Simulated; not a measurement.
**SiC (P6_3mc): Se_C, q = 0**

Wanted: the geometry of Se_C at charge 0 in SiC (P6_3mc), and the states that it brings. We take a cell of 108 host atoms with 1 C taken out and 1 Se put in.

Method: plane-wave PAW DFT, r2SCAN; relaxation and single points of a defect supercell.

### Step 1. Starting point

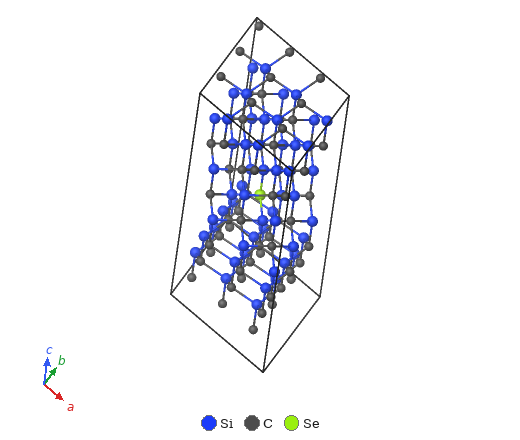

Start, viewed from a free direction; silicon blue, carbon dark grey, selenium green. Bonds to atoms that aren't drawn are left out. Some periodic images of atoms are drawn too.

The cell holds 108 atoms: 54 Si, 53 C and 1 Se. Its edges and angles: a = 9.236 Å, b = 9.236 Å, c = 15.108 Å, α = 90.0°, β = 90.0°, γ = 120.0°. It derives from SiC (space group P6_3mc). Nearest the centre at fractional (0.556, 0.444, 0.542): Se59 at 0.00 Å, Si89 at 1.89 Å, Si53 at 1.89 Å, Si101 at 1.89 Å, Si51 at 1.89 Å, C23 at 3.08 Å, C47 at 3.08 Å, C11 at 3.08 Å.

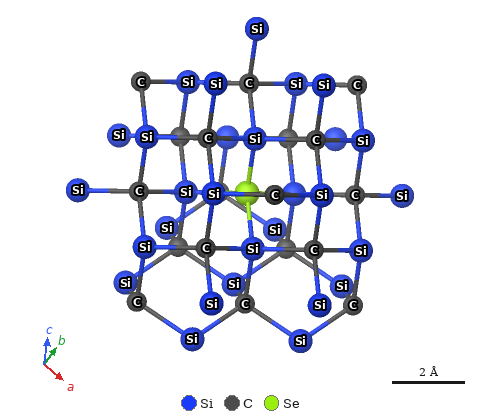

The atoms within 5 Å of the centre.

Known beforehand: the electronic dielectric constant, (7.09, 7.09, 7.35), and the static one, (10.43, 10.43, 10.95), computed on the host (DFPT, PBEsol, on the r2SCAN cell), and a cell off the functional's own equilibrium shifts the ionic part.

The cell's shortest repeat is 9.2 Å.

The total moment is held at 2 μB.

### Step 2. Relaxation, r2SCAN

Random displacements of about 0.05 Å break the site symmetry at the start, so that the relaxation can reach a distorted minimum if there is one. Forces are taken at one point at (¼, ¼, ¼). The moment is locked at 2 μB to get this spin state; other moments, where tried, are runs of their own.

File q0_M2.relax/input.yaml:

```yaml
crystal:
  lattice:
    - [9.23599493, 0.0, 0.0]
    - [-4.61799746, 7.99860624, 0.0]
    - [0.0, 0.0, 15.1078644]
  atoms:
    - { symbol: Si, position: [0.11111111, 0.22222222, 0.8329854] }
    - { symbol: Si, position: [0.22222222, 0.11111111, 0.3329854] }
    - { symbol: Si, position: [0.22222222, 0.11111111, 0.66650102] }
[... 1 atom line left out ...]
    - { symbol: Si, position: [0.0, 0.0, 0.49972248] }
[... 3 atom lines left out ...]
    - { symbol: C, position: [0.11111111, 0.22222222, 0.70799668] }
[... 1 atom line left out ...]
    - { symbol: C, position: [0.22222222, 0.11111111, 0.54152848] }
[... 2 atom lines left out ...]
    - { symbol: Si, position: [0.22222222, 0.44444444, 0.3329854] }
    - { symbol: Si, position: [0.22222222, 0.44444444, 0.66650102] }
[... 1 atom line left out ...]
    - { symbol: Si, position: [0.0, 0.33333333, 0.49972248] }
[... 5 atom lines left out ...]
    - { symbol: C, position: [0.22222222, 0.44444444, 0.54152848] }
[... 5 atom lines left out ...]
    - { symbol: Si, position: [0.0, 0.66666667, 0.49972248] }
[... 2 atom lines left out ...]
    - { symbol: C, position: [0.0, 0.66666667, 0.37436694] }
[... 4 atom lines left out ...]
    - { symbol: Si, position: [0.44444444, 0.22222222, 0.8329854] }
    - { symbol: Si, position: [0.55555556, 0.11111111, 0.3329854] }
    - { symbol: Si, position: [0.55555556, 0.11111111, 0.66650102] }
[... 1 atom line left out ...]
    - { symbol: Si, position: [0.33333333, 0.0, 0.49972248] }
[... 2 atom lines left out ...]
    - { symbol: C, position: [0.33333333, 0.0, 0.37436694] }
    - { symbol: C, position: [0.44444444, 0.22222222, 0.70799668] }
[... 1 atom line left out ...]
    - { symbol: C, position: [0.55555556, 0.11111111, 0.54152848] }
[... 1 atom line left out ...]
    - { symbol: Si, position: [0.44444444, 0.55555556, 0.8329854] }
    - { symbol: Si, position: [0.55555556, 0.44444444, 0.3329854] }
    - { symbol: Si, position: [0.55555556, 0.44444444, 0.66650102] }
[... 1 atom line left out ...]
    - { symbol: Si, position: [0.33333333, 0.33333333, 0.49972248] }
[... 2 atom lines left out ...]
    - { symbol: C, position: [0.33333333, 0.33333333, 0.37436694] }
    - { symbol: C, position: [0.44444444, 0.55555556, 0.70799668] }
[... 1 atom line left out ...]
    - { symbol: Se, position: [0.55555556, 0.44444444, 0.54152848] }
[... 2 atom lines left out ...]
    - { symbol: Si, position: [0.55555556, 0.77777778, 0.3329854] }
    - { symbol: Si, position: [0.55555556, 0.77777778, 0.66650102] }
[... 1 atom line left out ...]
    - { symbol: Si, position: [0.33333333, 0.66666667, 0.49972248] }
[... 2 atom lines left out ...]
    - { symbol: C, position: [0.33333333, 0.66666667, 0.37436694] }
[... 2 atom lines left out ...]
    - { symbol: C, position: [0.55555556, 0.77777778, 0.54152848] }
[... 5 atom lines left out ...]
    - { symbol: Si, position: [0.66666667, 0.0, 0.49972248] }
[... 3 atom lines left out ...]
    - { symbol: C, position: [0.77777778, 0.22222222, 0.70799668] }
[... 3 atom lines left out ...]
    - { symbol: Si, position: [0.77777778, 0.55555556, 0.8329854] }
    - { symbol: Si, position: [0.88888889, 0.44444444, 0.3329854] }
    - { symbol: Si, position: [0.88888889, 0.44444444, 0.66650102] }
[... 1 atom line left out ...]
    - { symbol: Si, position: [0.66666667, 0.33333333, 0.49972248] }
[... 2 atom lines left out ...]
    - { symbol: C, position: [0.66666667, 0.33333333, 0.37436694] }
    - { symbol: C, position: [0.77777778, 0.55555556, 0.70799668] }
[... 1 atom line left out ...]
    - { symbol: C, position: [0.88888889, 0.44444444, 0.54152848] }
[... 2 atom lines left out ...]
    - { symbol: Si, position: [0.88888889, 0.77777778, 0.3329854] }
    - { symbol: Si, position: [0.88888889, 0.77777778, 0.66650102] }
[... 1 atom line left out ...]
    - { symbol: Si, position: [0.66666667, 0.66666667, 0.49972248] }
[... 2 atom lines left out ...]
    - { symbol: C, position: [0.66666667, 0.66666667, 0.37436694] }
    - { symbol: C, position: [0.77777778, 0.88888889, 0.70799668] }
[... 1 atom line left out ...]
    - { symbol: C, position: [0.88888889, 0.77777778, 0.54152848] }
    - { symbol: C, position: [0.77777778, 0.88888889, 0.04152848] }
  host:
    repeats: [3, 3, 1]
    atoms:
      - { symbol: Si, position: [0.33333333, 0.66666667, 0.8329854] }
      - { symbol: Si, position: [0.66666667, 0.33333333, 0.3329854] }
      # ... 10 more atoms of the perfect host
basis:
  ecutwfc: 500
  xc_grid: 2
hamiltonian:
  xc: r2scan
  pseudopotentials: { kind: paw, paw: { folder: soft_1 } }
kpoints:
  mp_grid: { grid: [1, 1, 1], shift: [0.25, 0.25, 0.25] }
magnetization:
  spin_polarized: true
  initial_magnetization: 2
  spin_locking: { lock_magnetization: hard }
scf:
  occupations: { method: fixed }
  max_iter: 100
output:
  forces: true
  charged_corrections:
    epsilon: [7.09, 7.09, 7.35]
    static_epsilon: [10.43, 10.43, 10.95]
    defect_position: [0.555556, 0.444444, 0.541528]
relax:
  f_tol: 0.02
  max_steps: 80
  random_displacement: { amplitude: 0.05, seed: 8456 }
checkpoint:
  write: "../q0_M2.relax.run"
  compress: false
  write_wavefunctions: true
  write_every: 100000
```

On the command line:

```sh
$ dft run input.yaml --threads 4 --pin off --max-ram 15073MiB --backend cpu --events-out ev --progress --plain --runs-dir out
```

Numbers of over 12 decimals in the logs are rounded to 6 here.

What it wrote:

```text
[... repeated set-up lines and file paths are left out, and long positions are rounded to six places ...]
Warning: This run holds its total moment fixed (magnetization.spin_locking.lock_magnetization: hard) and mixes its density by anderson or broyden (scf.mixing.algorithm, typed or taken by auto). [...]
Engine: dft, x86_64-unknown-linux-gnu
Pseudopotentials: kind: paw
Pseudopotential: Si, paw, valence charge 4, recommended cutoff 500 eV (meta_gga), soft_1/Si.paw
Pseudopotential: C, paw, valence charge 4, recommended cutoff 500 eV (meta_gga), soft_1/C.paw
Pseudopotential: Se, paw, valence charge 16, recommended cutoff 500 eV (meta_gga), soft_1/Se.paw
Functional definition: r2SCAN
  parameter k0 = 0.174
  parameter k1 = 0.065
  parameter a1 = 4.9479
  exchange = r2scan_x(k0 = k0, k1 = k1, a1 = a1)
  correlation = r2scan_c
Crystal: 108 atoms, lattice volume = 1116.095 Å³
Basis set: ecut = 500 eV, 28399 PW (Γ), exchange–correlation on 144×144×240 points (8 copies of the dense FFT grid, shifted against one another)
Bands: 331, of which v1, the nominal top of the filled ones, is band 222 counted from 1 (221 counted from 0)
Symmetry: 1 space group operations
k-points: 1
Non-local potential: Si, projectors of the file, l = 0: 2, l = 1: 2, l = 2: 1
Non-local potential: C, projectors of the file, l = 0: 2, l = 1: 2, l = 2: 1
Non-local potential: Se, projectors of the file, l = 0: 2, l = 1: 2, l = 2: 3, l = 3: 1
PAW form: soft (Blöchl's): semilocal exchange-correlation on the pseudo side does not see the compensation charge
PAW frozen core: Si, regenerated for the run's functional (the file was generated under x = pbe(κ = 0.804, μ = 0.219515), c = pbe(β = 0.066725))
PAW frozen core: C, regenerated for the run's functional (the file was generated under x = pbe(κ = 0.804, μ = 0.219515), c = pbe(β = 0.066725))
PAW frozen core: Se, regenerated for the run's functional (the file was generated under x = pbe(κ = 0.804, μ = 0.219515), c = pbe(β = 0.066725))
PAW one-centre angular grid: Si, 302 points (default); XC on 160 Gauss nodes
PAW one-centre angular grid: C, 302 points (default); XC on 219 of its mesh's 2255 points in the sphere
PAW one-centre angular grid: Se, 590 points (default); XC on 160 Gauss nodes
Initial density: superposition of atomic densities (chi_scale 0.1, normalization cell)
Starting moments: Σ|m| = 2 μB on 108 of 108 sites
Initial wavefunctions: pseudopotential atomic-orbital guess
Functional: x = r2scan, c = r2scan; τ floored in thin density (d = 2e-4 eV/Å³)
SCF iter   1: F=—  HF=-53417.265624 eV  |F-HF|=—  |Δ(HF+E_count)|=         —  Δρ=7.22e-2 (↑7.11e-2 ↓7.22e-2)  dr2=2.90e2  dr2_τ=7.40e0  dr2_m=1.53e-2  M=2.000 μB ∫|m|=2.000 μB  β_m=1.20  ethr=3.10e-3  ⟨swp⟩=5.0  Hψ=2248  notcnv=0  defer=210
preconditioner: auto → Resta (q_TF=auto, 2.340 Å⁻¹)  ε∞=3.8  [insulator: Δε(μ)=0.256 eV  Ē_g=13.776 eV  n_scr=244 (ndim 8)  ℏωp=23.2 eV  f_vac=0.000  ε∞_Penn≈3.8]
spin=Collinear: Resta preconditioning applied to the charge; magnetization (m = ρ↑ − ρ↓) channel mixes plain (no charge-response kernel on spin).
SCF iter   2: F=—  HF=-53360.677731 eV  |F-HF|=—  |Δ(HF+E_count)|=    5.66e1  Δρ=4.16e-2 (↑4.16e-2 ↓4.16e-2)  dr2=9.30e1  dr2_τ=3.93e-1  dr2_m=9.18e-3  M=2.000 μB ∫|m|=2.092 μB  β_m=1.20  ethr=3.10e-3  ⟨swp⟩=3.0  Hψ=1124  notcnv=0  defer=212  κ⁻¹=1.0e0(r=1)
SCF iter   3: F=—  HF=-53343.444585 eV  |F-HF|=—  |Δ(HF+E_count)|=    1.72e1  Δρ=1.60e-2 (↑1.60e-2 ↓1.59e-2)  dr2=8.33e0  dr2_τ=3.46e-2  dr2_m=2.39e-3  M=2.000 μB ∫|m|=2.190 μB  β_m=1.20  ethr=3.10e-3  ⟨swp⟩=3.0  Hψ=1127  notcnv=0  defer=212  κ⁻¹=6.1e-2(r=2)
SCF iter   4: F=—  HF=-53344.123633 eV  |F-HF|=—  |Δ(HF+E_count)|=   6.79e-1  Δρ=1.05e-2 (↑1.05e-2 ↓1.05e-2)  dr2=2.95e0  dr2_τ=1.46e-2  dr2_m=3.37e-4  M=2.000 μB ∫|m|=2.142 μB  β_m=1.20  ethr=1.88e-3  ⟨swp⟩=3.0  Hψ=934  notcnv=0  defer=214  κ⁻¹=4.8e-3(r=3)
SCF iter   5: F=—  HF=-53344.609934 eV  |F-HF|=—  |Δ(HF+E_count)|=   4.86e-1  Δρ=1.92e-3 (↑1.92e-3 ↓1.87e-3)  dr2=2.05e-1  dr2_τ=9.26e-4  dr2_m=1.15e-3  M=2.000 μB ∫|m|=2.120 μB  β_m=1.20  ethr=6.65e-4  ⟨swp⟩=4.5  Hψ=899  notcnv=0  defer=214  κ⁻¹=1.6e-4(r=4)
SCF iter   6: F=—  HF=-53344.605797 eV  |F-HF|=—  |Δ(HF+E_count)|=   4.14e-3  Δρ=9.10e-4 (↑9.10e-4 ↓8.99e-4)  dr2=2.73e-2  dr2_τ=3.53e-4  dr2_m=1.23e-3  M=2.000 μB ∫|m|=2.128 μB  β_m=1.20  ethr=4.62e-5  ⟨swp⟩=3.5  Hψ=1021  notcnv=0  defer=214  κ⁻¹=9.8e-5(r=5)
SCF iter   7: F=—  HF=-53344.617515 eV  |F-HF|=—  |Δ(HF+E_count)|=   1.17e-2  Δρ=4.68e-4 (↑4.68e-4 ↓4.50e-4)  dr2=5.87e-3  dr2_τ=3.89e-5  dr2_m=8.91e-5  M=2.000 μB ∫|m|=2.123 μB  β_m=1.20  ethr=6.15e-6  ⟨swp⟩=3.0  Hψ=1010  notcnv=0  defer=214  κ⁻¹=2.8e-5(r=6)
SCF iter   8: F=—  HF=-53344.618242 eV  |F-HF|=—  |Δ(HF+E_count)|=   7.27e-4  Δρ=3.24e-4 (↑3.24e-4 ↓3.21e-4)  dr2=2.43e-3  dr2_τ=1.72e-5  dr2_m=1.82e-5  M=2.000 μB ∫|m|=2.121 μB  β_m=1.20  ethr=1.32e-6  ⟨swp⟩=2.5  Hψ=1004  notcnv=0  defer=214  κ⁻¹=5.8e-6(r=7)
SCF iter   9: F=—  HF=-53344.619273 eV  |F-HF|=—  |Δ(HF+E_count)|=   1.03e-3  Δρ=8.18e-5 (↑7.55e-5 ↓8.18e-5)  dr2=2.26e-4  dr2_τ=1.87e-6  dr2_m=6.09e-6  M=2.000 μB ∫|m|=2.122 μB  β_m=1.20  ethr=5.48e-7  ⟨swp⟩=2.0  Hψ=891  notcnv=0  defer=214  κ⁻¹=6.4e-7(r=8)
[...]
relax step  12: F+E_penalty+E_count = -53356.90472338 eV  Δ(F+E_penalty+E_count) = +2.489e-2 eV  max|allowed force component| = 4.981e-1 eV/Å  Δτ_max = 0.0442 Å  (11 SCF iters, rejected (line search))
relax step  13: F+E_penalty+E_count = -53356.93102396 eV  Δ(F+E_penalty+E_count) = -1.409e-3 eV  max|allowed force component| = 4.470e-2 eV/Å  Δτ_max = 0.0185 Å  (11 SCF iters, accepted)
relax step  14: F+E_penalty+E_count = -53356.93101502 eV  Δ(F+E_penalty+E_count) = +8.941e-6 eV  max|allowed force component| = 4.386e-2 eV/Å  Δτ_max = 0.0129 Å  (8 SCF iters, dr2 threshold 1.06e-6 eV, rejected (line search))
[...]
relax step  15: F+E_penalty+E_count = -53356.93120377 eV  Δ(F+E_penalty+E_count) = -1.798e-4 eV  max|allowed force component| = 1.662e-2 eV/Å  Δτ_max = 0.0064 Å  (9 SCF iters, accepted)
NSCF: frozen V_eff on 1 k-points
the band table was solved once a step of the walk had ended and its energy, with any forces and stress, was formed, with the checks that follow a solve (3458 applications of the Hamiltonian). They found nothing against the state; [...]
iter 1 solved again at ethr=2.54e-12 eV; its pass at ethr=3.10e-3 eV (dr2=1.13e-8 eV) is discarded
SCF iter   1: F=—  HF=-53356.931204 eV  |F-HF|=—  |Δ(HF+E_count)|=         —  Δρ=5.71e-7 (↑5.55e-7 ↓5.71e-7)  dr2=1.13e-8  dr2_τ=6.06e-11  dr2_m=2.37e-10  M=2.000 μB ∫|m|=2.149 μB  β_m=1.20  ethr=2.54e-12  ⟨swp⟩=1.0  Hψ=1840  notcnv=0
SCF iter   2: F=-53356.931204 eV  HF=-53356.931204 eV  |F-HF|=1.60e-9  |Δ(HF+E_count)|=   3.14e-9  Δρ=4.15e-7 (↑4.15e-7 ↓4.10e-7)  dr2=6.46e-9  dr2_τ=2.31e-11  dr2_m=2.53e-11  M=2.000 μB ∫|m|=2.149 μB  ethr=2.54e-12  ⟨swp⟩=2.5  Hψ=1114  notcnv=0
SCF 16 converged in 2 iterations: F = -53356.931204 eV  dr2 = 6.46e-9
NSCF: frozen V_eff on 1 k-points
the band table was solved once a step of the walk had ended and its energy, with any forces and stress, was formed, with the checks that follow a solve (2127 applications of the Hamiltonian). They found nothing against the state; [...]
SCF converged after 2 iterations
Stability not checked: this state was not tested for a lower state beside it, because the mixer in use, unlike msr1, does not test its closes by its own steps (another_mixer; see scf.mixing.algorithm and scf.lower_state_search)
Magnetization: 2.0000 μB (223.0000 up, 221.0000 down)
Absolute magnetization: 2.1519 μB (∫|ρ↑−ρ↓|, with the PAW one-centre terms)
Spin contamination: 0.0069 ħ² per cell (⟨S²⟩ above its minimum at these occupations)
Per-site moments (μB) at R_I (Å): [(0.00232156, 0.775187), (0.00247856, 0.770753), (0.00622919, 0.773229), [... 105 left out ...]
Free energy (F): -53356.931204 eV
Harris-Foulkes:  -53356.931204 eV  (|F-HF|=1.60e-9)
Internal energy: -53356.931204 eV  (E = F + TS)
E sigma→0 (E₀):  -53356.931204 eV
Fermi energy:    12.183290 (↑ 12.203849, ↓ 9.276875) eV
--- Per-component energies (eV) ---
  E_band       = 1041.935251
  E_kinetic    = 7262.725367
  E_local      = -8242.373116  (includes V_loc(G=0)·N_el)
  E_nonlocal   = 2005.337173
  E_hartree    = 3412.607560
  E_xc         = -5523.017185
  E_vxc        = -6411.620048  (∫ρ·V_xc dr)
  E_paw        = -35514.712265  (= ΣΔE_a)
  E_vpaw       = -695.958348  (= ΣTr[D̂ρ^β])
  E_aug_tail   = 0.000811  (compensation charges beyond the density's cutoff)
  E_vtau       = 298.607515  (kinetic-family band-sum trace: ∫τ·v_τ [+ j·A + Jᵃ·Aᵃ] dr)
  E_ewald      = -16750.294386
  E_core_change = -7.205163  (= ΣΔE_core)
  E_smearing   = -0.000000  (= −TS)
  E_closure    = 0.000000  (closes the sum)
  Σ components = -53356.931204   (vs F -53356.931204, Δ=0.00e0)
--- Forces (eV/Å), atoms counted from 1 ---
  atom   1  Si     0.00469030     0.00191511     0.00053904
  atom   2  Si    -0.00290760     0.00127895     0.00698189
  [... 8 atoms left out ...]
  atom  11  C      0.00441423     0.00561118     0.00898133
  [... 11 atoms left out ...]
  atom  23  C     -0.00076433     0.00761812     0.01629292
  [... 23 atoms left out ...]
  atom  47  C      0.00082537    -0.00306016    -0.01264027
  [... 3 atoms left out ...]
  atom  51  Si    -0.00132855     0.00007428    -0.01408822
  [... 1 atom left out ...]
  atom  53  Si     0.01056424     0.00215682     0.00381569
  [... 5 atoms left out ...]
  atom  59  Se    -0.00162547     0.00529903     0.00447250
  [... 11 atoms left out ...]
  atom  71  C     -0.00871585    -0.00136428     0.01246365
  [... 17 atoms left out ...]
  atom  89  Si    -0.00125590     0.00462077     0.00497165
  [... 11 atoms left out ...]
  atom 101  Si     0.00456462    -0.01126743     0.00571137
  [... 5 atoms left out ...]
  atom 107  C     -0.00015313    -0.00674015     0.00183021
  [... 1 atom left out ...]
  max |Σ_I F_I| component: 3.56e-2 eV/Å
--- Band table (eV) ---
  k-point 0 ↑: bands = ["-39.2639", "-39.2636", "-39.2394", "-39.2358", [... 323 left out ...] "18.2815", "18.3162", "18.3331", "18.3549"]
  k-point 0 ↓: bands = ["-39.2570", "-39.2567", "-39.2284", "-39.2264", [... 323 left out ...] "18.3143", "18.3487", "18.3685", "18.3916"]
--- Relaxed structure (15 steps of the walk, 11 accepted, 0 SCFs on fresh bases) ---
  F+E_penalty+E_count = -53356.93120377 eV   max|allowed force component| = 1.662e-2 eV/Å
  atoms:
    - { symbol: Si, position: [0.112307, 0.221609, 0.833799] }
    - { symbol: Si, position: [0.219648, 0.110161, 0.330829] }
    [... 8 atoms left out ...]
    - { symbol: C, position: [0.219244, 0.107252, 0.542554] }
    [... 11 atoms left out ...]
    - { symbol: C, position: [0.217966, 0.445004, 0.542092] }
    [... 23 atoms left out ...]
    - { symbol: C, position: [0.551534, 0.105965, 0.543761] }
    [... 3 atoms left out ...]
    - { symbol: Si, position: [0.556431, 0.444585, 0.691942] }
    [... 1 atom left out ...]
    - { symbol: Si, position: [0.292820, 0.313956, 0.492456] }
    [... 5 atoms left out ...]
    - { symbol: Se, position: [0.557084, 0.442821, 0.542586] }
    [... 11 atoms left out ...]
    - { symbol: C, position: [0.555030, 0.781843, 0.542172] }
    [... 17 atoms left out ...]
    - { symbol: Si, position: [0.692828, 0.307974, 0.490527] }
    [... 11 atoms left out ...]
    - { symbol: Si, position: [0.686278, 0.707180, 0.492573] }
    [... 5 atoms left out ...]
    - { symbol: C, position: [0.893156, 0.781200, 0.542594] }
    [... 1 atom left out ...]
```

It took 21 min on 4 threads of Intel Xeon Platinum 8259CL at 2.50GHz (Skylake/Cascade Lake), shared host; peak memory 5.5 GiB; 79 min of CPU time.

Relaxation path:

| step | energy less that of the first step (eV) | largest force component (eV/Å) |
| --- | --- | --- |
| 1 | 0.0000 | 14.2577 |
| 2 | -8.7609 | 5.1430 |
| 3 | -12.0978 | 0.9841 |
| 4 | -12.2423 | 0.4028 |
| 5 | -12.2854 | 0.2384 |
| 6 | -12.3026 | 0.1067 |
| 7 | -12.3036 | 0.0877 |
| 8 | -12.3071 | 0.0582 |
| 9 | -12.3007 | 0.1741 |
| 10 | -12.3103 | 0.0423 |
| 11 | -12.2967 | 0.2271 |
| 12 | -12.2854 | 0.4981 |
| 13 | -12.3117 | 0.0447 |
| 14 | -12.3117 | 0.0439 |
| 15 | -12.3118 | 0.0166 |

Relaxation steps 9, 11, 12, 14 were tried and not accepted.

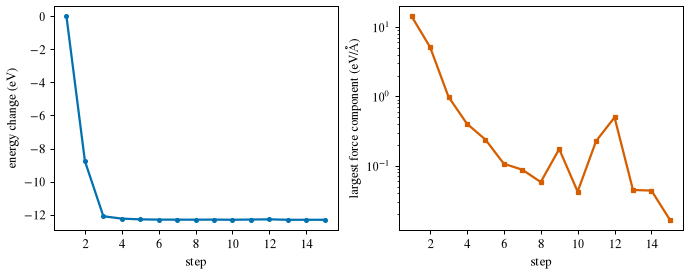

Energy and largest force along the relaxation.

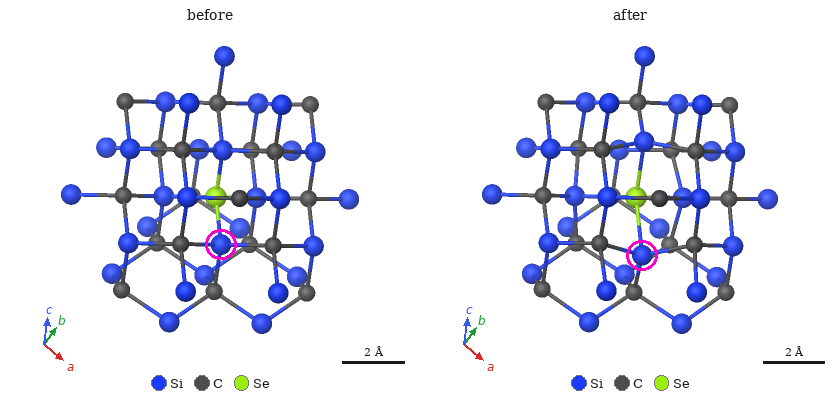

Before and after: the atoms that start within 5 Å of the centre. Si89, which moves most, is ringed if it is among them.

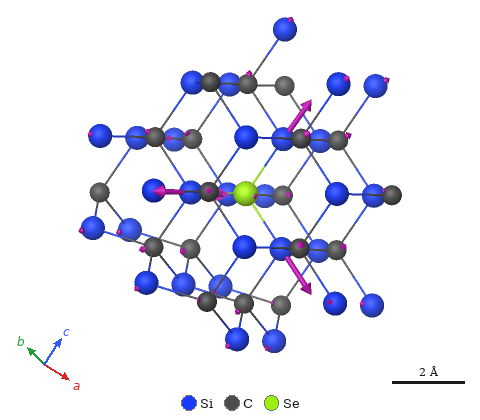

Displacements in the relaxation from the typed sites near the centre, exaggerated, the mean shift taken out; the longest in the cell stands for 0.44 Å.

The atoms that moved most (Å, from the sites as typed, ahead of the random displacement, the mean shift of all atoms taken out):

| atom | dx | dy | dz | length |
| --- | --- | --- | --- | --- |
| Si89 | 0.358 | -0.205 | -0.145 | 0.437 |
| Si51 | 0.006 | -0.001 | 0.378 | 0.379 |
| Si53 | -0.286 | -0.157 | -0.116 | 0.346 |
| Si101 | -0.007 | 0.322 | -0.114 | 0.342 |
| C93 | 0.037 | 0.017 | 0.055 | 0.068 |
| C45 | 0.005 | -0.038 | 0.054 | 0.066 |
| C56 | -0.048 | -0.004 | -0.045 | 0.066 |
| C104 | -0.020 | 0.040 | -0.044 | 0.063 |

The largest force component ends at 0.0166 eV/Å, within the tolerance of 0.02 eV/Å. The energy fell by 12.31 eV, counted from the randomly displaced start.

Neighbours of Se59 at the end:

| atom | distance (Å) |
| --- | --- |
| Si53 | 2.246 |
| Si101 | 2.246 |
| Si51 | 2.257 |
| Si89 | 2.303 |
| C47 | 3.086 |
| C95 | 3.087 |
| C11 | 3.110 |
| C107 | 3.115 |
| C92 | 3.125 |
| C45 | 3.128 |
| C93 | 3.134 |
| C71 | 3.141 |
| C23 | 3.142 |
| C57 | 3.142 |
| C56 | 3.165 |
| C104 | 3.165 |

(Part 1 of 2 ends here.)

[Logs are printed without paths, hosts, clocks, repeated set-up lines and the standing remarks that a program may print on its own settings, such as how far it seeks lower states.]

[Hosts, paths, dates, database ids (printed as entryN), source tags and the programs' standing remarks are cut or masked in the printed files.]

[A defect's name tells the site on which it was built; relaxed atoms can leave that site.]

[For some hosts the program warned that the k-mesh of the response run may be too coarse for force constants and the static dielectric constant; such warnings are not shown here.]
